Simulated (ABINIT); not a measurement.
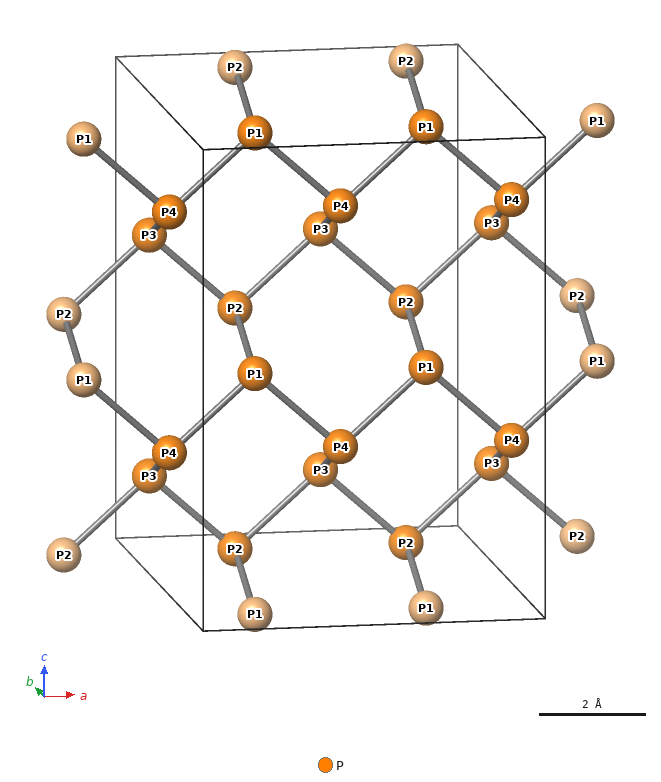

**Figure 1.** The structure as given in the input (ball-and-stick view of the 2 × 2 repeat of the cell, with the vacuum cut short, seen slightly off an axis; neighbours outside the cell are drawn fainter; atoms are numbered from 1 in the order of the input). Near neighbours in the crystal (not all of them lie inside the picture): P has 3 P at 2.20 to 2.24 Å.

## Run report: P, dielectric calculation (part 1 of 3)

- system: P (Pmna, 4 atoms in the cell)
- method: Kohn-Sham DFT of a periodic cell, LDA, PseudoDojo NC SR LDA v0.4.1 standard, no spin polarisation (ABINIT 10.8.3)

The structure derives from a Materials Project entry.

### Input
```
# Datasets
ndtset 3

# Pseudopotentials
pp_dirpath "./"
pseudos "P.upf"

# Structure
acell 6.2053460586 65.8702420887 8.753371488
rprim
     1.0000000000     0.0000000000     0.0000000000
     0.0000000000     1.0000000000     0.0000000000
     0.0000000000     0.0000000000     1.0000000000
ntypat 1
znucl 15
natom 4
typat 1 1 1 1
chkprim 0
chksymtnons 0
tolsym 1.0e-6
xred
            1/2   0.9702614300   0.9078492800
            1/2   0.0297385700   0.0921507200
            0.0   0.0297385700   0.4078492800
            0.0   0.9702614300   0.5921507200

# Plane-wave basis
ecut 18.0

# k points
ngkpt 6 2 4
nshiftk 1
shiftk 0.5 0.5 0.5

# Exchange and correlation
ixc 7

# Bands and occupations
nband 10
occopt 1

# SCF cycle
nstep 80
diemac 6.0

# Output
prteig 0
prtebands 0
prtwf 0
prtden 0
prtpot 0

# Dataset 1: ground state
kptopt1 1
tolvrs1 1.0e-15
prtwf1 1

# Dataset 2: derivatives of the wave functions by k
iscf2 -3
rfelfd2 2
rfdir2 1 1 1
getwfk2 1
kptopt2 2
nqpt2 1
qpt2 0.0 0.0 0.0
tolwfr2 1.0e-18
prtwf2 1

# Dataset 3: response at q = 0 to electric field
rfelfd3 3
rfdir3 1 1 1
getwfk3 1
getddk3 2
kptopt3 2
nqpt3 1
qpt3 0.0 0.0 0.0
tolvrs3 1.0e-10
```

### File mrgddb.in
```
merged_DDB
P
2
runo_DS1_DDB
runo_DS3_DDB
```

### File anaddb.abi
```
ddb_filepath "merged_DDB"
output_file "anaddb.abo"
outdata_prefix "ana"
asr 1
chneut 1
dipdip 1
dieflag 2
enunit 0
```

Machine: 4 threads of Arm Neoverse V2, 24 GiB of memory available, shared host.

Run as:
```bash
mpirun --bind-to none -np 4 abinit run.abi > log 2>&1
mrgddb < mrgddb.in > mrgddb.log 2>&1
anaddb anaddb.abi > anaddb.log 2>&1
```

### The program's output
```
.Version 10.8.3 of ABINIT
 DATASET    1 : space group Pm n a (# 53); Bravais oP (primitive ortho.)
================================================================================
 Values of the parameters that define the memory need for DATASET  1.
     intxc =       0    ionmov =       0      iscf =       7    lmnmax =       6
     lnmax =       6     mgfft =     256  mpssoang =       3    mqgrid =   12581
     natom =       4  nloc_mem =       1    nspden =       1   nspinor =       1
    nsppol =       1      nsym =       8    n1xccc =    2501    ntypat =       1
    occopt =       1   xclevel =       1
       mpw =       13098          nfft =      221184          nkpt =           6
================================================================================
================================================================================

 DATASET    2 : space group Pm n a (# 53); Bravais oP (primitive ortho.)
================================================================================
 Values of the parameters that define the memory need for DATASET  2 (RF).
     intxc =       0      iscf =      -3    lmnmax =       6     lnmax =       6
     mgfft =     256  mpssoang =       3    mqgrid =   12581     natom =       4
  nloc_mem =       1    nspden =       1   nspinor =       1    nsppol =       1
      nsym =       8    n1xccc =    2501    ntypat =       1    occopt =       1
   xclevel =       1
      nfft =      221184          nkpt =          24
================================================================================
================================================================================

 DATASET    3 : space group Pm n a (# 53); Bravais oP (primitive ortho.)
================================================================================
 Values of the parameters that define the memory need for DATASET  3 (RF).
     intxc =       0      iscf =       7    lmnmax =       6     lnmax =       6
     mgfft =     256  mpssoang =       3    mqgrid =   12581     natom =       4
  nloc_mem =       1    nspden =       1   nspinor =       1    nsppol =       1
      nsym =       8    n1xccc =    2501    ntypat =       1    occopt =       1
   xclevel =       1
      nfft =      221184          nkpt =          24
================================================================================
================================================================================

--------------------------------------------------------------------------------
------------- Echo of variables that govern the present computation ------------
--------------------------------------------------------------------------------
 -outvars: echo values of preprocessed input variables --------
            acell      6.2053460586E+00  6.5870242089E+01  8.7533714880E+00 Bohr
              amu      3.09737620E+01
          chkprim           0
      chksymtnons           0
           diemac      6.00000000E+00
             ecut      1.80000000E+01 Hartree
           getddk1          0
           getddk2          0
           getddk3          2
           getwfk1          0
           getwfk2          1
           getwfk3          1
             iscf1          7
             iscf2         -3
             iscf3          7
              ixc           7
           jdtset        1    2    3
           kptopt1          1
           kptopt2          2
           kptopt3          2
         kptrlatt        6    0    0      0    2    0      0    0    4
          kptrlen      3.50134860E+01
            natom           4
            nband1         10
            nband2         10
            nband3         10
           ndtset           3
            ngfft          24     256      36
             nkpt1          6
             nkpt2         24
             nkpt3         24
             nqpt1          0
             nqpt2          1
             nqpt3          1
            nstep          80
             nsym           8
           ntypat           1
        optdriver1          0
        optdriver2          1
        optdriver3          1
           prtden           0
        prtebands           0
           prteig           0
            prtwf1          1
            prtwf2          1
            prtwf3          0
           rfelfd1          0
           rfelfd2          2
           rfelfd3          3
           shiftk      5.00000000E-01  5.00000000E-01  5.00000000E-01
          spgroup          53
           tolsym      1.00000000E-06
           tolvrs1     1.00000000E-15
           tolvrs2     0.00000000E+00
           tolvrs3     1.00000000E-10
           tolwfr1     0.00000000E+00
           tolwfr2     1.00000000E-18
           tolwfr3     0.00000000E+00
            typat      1  1  1  1
           xangst      1.6418638589E+00  3.3820432711E+01  4.2052347660E+00
                       1.6418638589E+00  1.0365982554E+00  4.2684994084E-01
                       0.0000000000E+00  1.0365982554E+00  1.8891924126E+00
                       0.0000000000E+00  3.3820432711E+01  2.7428922943E+00
            xcart      3.1026730293E+00  6.3911355283E+01  7.9467420030E+00
                       3.1026730293E+00  1.9588868053E+00  8.0662948505E-01
                       0.0000000000E+00  1.9588868053E+00  3.5700562590E+00
                       0.0000000000E+00  6.3911355283E+01  5.1833152290E+00
             xred      5.0000000000E-01  9.7026143000E-01  9.0784928000E-01
                       5.0000000000E-01  2.9738570000E-02  9.2150720000E-02
                       0.0000000000E+00  2.9738570000E-02  4.0784928000E-01
                       0.0000000000E+00  9.7026143000E-01  5.9215072000E-01
            znucl       15.00000

================================================================================

 chkinp: Checking input parameters for consistency, jdtset=   1.

 chkinp: Checking input parameters for consistency, jdtset=   2.

 chkinp: Checking input parameters for consistency, jdtset=   3.

================================================================================
== DATASET  1 ==================================================================

--- !DatasetInfo
iteration_state: {dtset: 1, }
dimensions: {natom: 4, nkpt: 6, mband: 10, nsppol: 1, nspinor: 1, nspden: 1, mpw: 13098, }
cutoff_energies: {ecut:  18.0, pawecutdg:  -1.0, }
electrons: {nelect:   2.00000000E+01, charge:   0.00000000E+00, occopt:   1.00000000E+00, tsmear:   1.00000000E-02, }
meta: {optdriver: 0, ionmov: 0, optcell: 0, iscf: 7, paral_kgb: 0, }
...

 Exchange-correlation functional for the present dataset will be:
  LDA: Perdew-Wang 92 LSD fit to Ceperley-Alder data - ixc=7
  J.P.Perdew and Y.Wang, PRB 45, 13244 (1992)

 Real(R)+Recip(G) space primitive vectors, cartesian coordinates (Bohr,Bohr^-1):
 R(1)=  6.2053461  0.0000000  0.0000000  G(1)=  0.1611514  0.0000000  0.0000000
 R(2)=  0.0000000 65.8702421  0.0000000  G(2)=  0.0000000  0.0151814  0.0000000
 R(3)=  0.0000000  0.0000000  8.7533715  G(3)=  0.0000000  0.0000000  0.1142417
 Unit cell volume ucvol=  3.5779200E+03 bohr^3
 Angles (23,13,12)=  9.00000000E+01  9.00000000E+01  9.00000000E+01 degrees

 getcut: wavevector=  0.0000  0.0000  0.0000  ngfft=  24 256  36
         ecut(hartree)=     18.000   => boxcut(ratio)=   2.02509

--- Pseudopotential description ------------------------------------------------
- pspini: atom type   1  psp file is ./P.upf
  15.00000   5.00000  180309                  znucl, zion, pspdat
12 -1012 2 -1 1298                            pspcod,pspxc,lmax,lloc,mmax
     nproj     2     2     2

   5.62530616E+02                                ecore*ucvol(ha*bohr**3)
--------------------------------------------------------------------------------

================================================================================

--- !BeginCycle
iteration_state: {dtset: 1, }
solver: {iscf: 7, nstep: 80, nline: 4, wfoptalg: 0, }
tolerances: {tolvrs: 1.00E-15, }
...

     iter   Etot(hartree)      deltaE(h)  residm     vres2
 ETOT  1  -27.752111960504    -2.775E+01 2.515E-02 6.890E+01
 ETOT  2  -27.803914385267    -5.180E-02 1.811E-05 5.514E+00
 ETOT  3  -27.803955554628    -4.117E-05 3.082E-06 4.774E+00
 ETOT  4  -27.803993781592    -3.823E-05 4.632E-07 1.829E+00
 ETOT  5  -27.803997792765    -4.011E-06 6.919E-08 3.543E-01
 ETOT  6  -27.803998985968    -1.193E-06 2.753E-08 4.017E-02
 ETOT  7  -27.803999144106    -1.581E-07 3.219E-09 1.257E-02
 ETOT  8  -27.803999192126    -4.802E-08 7.417E-10 2.515E-03
 ETOT  9  -27.803999199569    -7.443E-09 6.562E-11 5.382E-04
 ETOT 10  -27.803999199828    -2.587E-10 4.562E-12 7.803E-05
 ETOT 11  -27.803999199841    -1.355E-11 1.731E-13 1.553E-05
 ETOT 12  -27.803999199836     5.091E-12 1.236E-14 2.158E-06
 ETOT 13  -27.803999199842    -5.624E-12 2.720E-14 3.675E-07
 ETOT 14  -27.803999199844    -2.050E-12 2.295E-14 9.039E-08
 ETOT 15  -27.803999199832     1.178E-11 9.200E-15 2.528E-08
 ETOT 16  -27.803999199837    -4.370E-12 1.721E-15 5.678E-09
 ETOT 17  -27.803999199836     4.761E-13 4.389E-16 1.048E-09
 ETOT 18  -27.803999199840    -4.015E-12 1.399E-16 2.124E-10
 ETOT 19  -27.803999199848    -7.581E-12 3.469E-17 6.047E-11
 ETOT 20  -27.803999199838     9.774E-12 1.739E-18 2.197E-11
 ETOT 21  -27.803999199842    -4.412E-12 1.085E-19 8.795E-12
 ETOT 22  -27.803999199835     7.333E-12 2.500E-20 2.559E-12
 ETOT 23  -27.803999199836    -1.236E-12 5.470E-20 3.179E-13
 ETOT 24  -27.803999199841    -4.629E-12 3.036E-20 5.023E-14
 ETOT 25  -27.803999199840     5.720E-13 5.519E-21 1.099E-14
 ETOT 26  -27.803999199840     4.015E-13 6.718E-22 2.649E-15
 ETOT 27  -27.803999199836     4.359E-12 2.810E-23 5.692E-16

 At SCF step   27       vres2   =  5.69E-16 < tolvrs=  1.00E-15 =>converged.

 Cartesian components of stress tensor (hartree/bohr^3)
  sigma(1 1)=  1.85507940E-05  sigma(3 2)=  0.00000000E+00
  sigma(2 2)=  6.14578496E-07  sigma(3 1)=  0.00000000E+00
  sigma(3 3)=  1.07711918E-05  sigma(2 1)=  0.00000000E+00

--- !ResultsGS
iteration_state: {dtset: 1, }
comment   : Summary of ground state results
lattice_vectors:
- [  6.2053461,   0.0000000,   0.0000000, ]
- [  0.0000000,  65.8702421,   0.0000000, ]
- [  0.0000000,   0.0000000,   8.7533715, ]
lattice_lengths: [   6.20535,   65.87024,    8.75337, ]
lattice_angles: [ 90.000,  90.000,  90.000, ] # degrees, (23, 13, 12)
lattice_volume:   3.5779200E+03
convergence: {deltae:  4.359E-12, res2:  5.692E-16, residm:  2.810E-23, diffor: null, }
etotal    :  -2.78039992E+01
entropy   :   0.00000000E+00
fermie    :  -1.55138659E-01
cartesian_stress_tensor: # hartree/bohr^3
- [  1.85507940E-05,   0.00000000E+00,   0.00000000E+00, ]
- [  0.00000000E+00,   6.14578496E-07,   0.00000000E+00, ]
- [  0.00000000E+00,   0.00000000E+00,   1.07711918E-05, ]
pressure_GPa:  -2.9359E-01
xred      :
- [  5.0000E-01,   9.7026E-01,   9.0785E-01,  P]
- [  5.0000E-01,   2.9739E-02,   9.2151E-02,  P]
- [  0.0000E+00,   2.9739E-02,   4.0785E-01,  P]
- [  0.0000E+00,   9.7026E-01,   5.9215E-01,  P]
cartesian_forces: # hartree/bohr
- [ -0.00000000E+00,   1.51223876E-04,   2.32988863E-03, ]
- [ -0.00000000E+00,  -1.51223876E-04,  -2.32988863E-03, ]
- [ -0.00000000E+00,  -1.51223876E-04,   2.32988863E-03, ]
- [ -0.00000000E+00,   1.51223876E-04,  -2.32988863E-03, ]
force_length_stats: {min:   2.33479115E-03, max:   2.33479115E-03, mean:   2.33479115E-03, }
...

 Integrated electronic density in atomic spheres:
 ------------------------------------------------
 Atom  Sphere_radius  Integrated_density
    1        2.00000          2.78694844
    2        2.00000          2.78694844
    3        2.00000          2.78694844
    4        2.00000          2.78694844
================================================================================

 ----iterations are completed or convergence reached----

 Mean square residual over all n,k,spin=   14.925E-24; max=  28.099E-24
 reduced coordinates (array xred) for    4 atoms
       0.500000000000      0.970261430000      0.907849280000
       0.500000000000      0.029738570000      0.092150720000
       0.000000000000      0.029738570000      0.407849280000
       0.000000000000      0.970261430000      0.592150720000
 rms dE/dt=  1.3104E-02; max dE/dt=  2.0394E-02; dE/dt below (all hartree)
    1       0.000000000000     -0.009961153346     -0.020394380727
    2       0.000000000000      0.009961153346      0.020394380727
    3       0.000000000000      0.009961153346     -0.020394380727
    4       0.000000000000     -0.009961153346      0.020394380727

 cartesian coordinates (angstrom) at end:
    1      1.64186385887508    33.82043271097110     4.20523476603568
    2      1.64186385887508     1.03659825538515     0.42684994083954
    3      0.00000000000000     1.03659825538515     1.88919241259807
    4      0.00000000000000    33.82043271097110     2.74289229427715

 cartesian forces (hartree/bohr) at end:
    1     -0.00000000000000     0.00015122387637     0.00232988863265
    2     -0.00000000000000    -0.00015122387637    -0.00232988863265
    3     -0.00000000000000    -0.00015122387637     0.00232988863265
    4     -0.00000000000000     0.00015122387637    -0.00232988863265
 frms,max,avg= 1.3479923E-03 2.3298886E-03   0.000E+00  0.000E+00  0.000E+00 h/b

 cartesian forces (eV/Angstrom) at end:
    1     -0.00000000000000     0.00777624438000     0.11980769056145
    2     -0.00000000000000    -0.00777624438000    -0.11980769056145
    3     -0.00000000000000    -0.00777624438000     0.11980769056145
    4     -0.00000000000000     0.00777624438000    -0.11980769056145
 frms,max,avg= 6.9316551E-02 1.1980769E-01   0.000E+00  0.000E+00  0.000E+00 e/A
 length scales=  6.205346058600 65.870242088700  8.753371488000 bohr
              =  3.283727717750 34.857030966356  4.632084706875 angstroms
 Fermi (or HOMO) energy (hartree) =  -0.15514   Average Vxc (hartree)=  -0.06547
 Eigenvalues (hartree) for nkpt=   6  k points:
 kpt#   1, nband= 10, wtk=  0.16667, kpt=  0.0833  0.2500  0.1250 (reduced coord)
  -0.68663   -0.60193   -0.47796   -0.36279   -0.29940   -0.29703   -0.27479   -0.22755
  -0.18587   -0.15514
 prteigrs : prtvol=0 or 1, do not print more k-points.

--- !EnergyTerms
iteration_state     : {dtset: 1, }
comment             : Components of total free energy in Hartree
kinetic             :  1.00673482223960E+01
hartree             :  1.96717507440894E+02
xc                  : -8.15568557701540E+00
Ewald energy        :  1.75335394054807E+02
psp_core            :  1.57222804195493E-01
local_psp           : -4.06192653088143E+02
non_local_psp       :  4.26686694302960E+00
total_energy        : -2.78039991998355E+01
total_energy_eV     : -7.56585361409672E+02
band_energy         : -7.30123463349197E+00
...

 Cartesian components of stress tensor (hartree/bohr^3)
  sigma(1 1)=  1.85507940E-05  sigma(3 2)=  0.00000000E+00
  sigma(2 2)=  6.14578496E-07  sigma(3 1)=  0.00000000E+00
  sigma(3 3)=  1.07711918E-05  sigma(2 1)=  0.00000000E+00

-Cartesian components of stress tensor (GPa)         [Pressure= -2.9359E-01 GPa]
- sigma(1 1)=  5.45783203E-01  sigma(3 2)=  0.00000000E+00
- sigma(2 2)=  1.80815236E-02  sigma(3 1)=  0.00000000E+00
- sigma(3 3)=  3.16899404E-01  sigma(2 1)=  0.00000000E+00

================================================================================
== DATASET  2 ==================================================================

--- !DatasetInfo
iteration_state: {dtset: 2, }
dimensions: {natom: 4, nkpt: 24, mband: 10, nsppol: 1, nspinor: 1, nspden: 1, mpw: 13098, }
cutoff_energies: {ecut:  18.0, pawecutdg:  -1.0, }
electrons: {nelect:   2.00000000E+01, charge:   0.00000000E+00, occopt:   1.00000000E+00, tsmear:   1.00000000E-02, }
meta: {optdriver: 1, rfelfd: 2, }
...

 mkfilename : getwfk/=0, take file _WFK from output of DATASET   1.

 Exchange-correlation functional for the present dataset will be:
  LDA: Perdew-Wang 92 LSD fit to Ceperley-Alder data - ixc=7
  J.P.Perdew and Y.Wang, PRB 45, 13244 (1992)
```
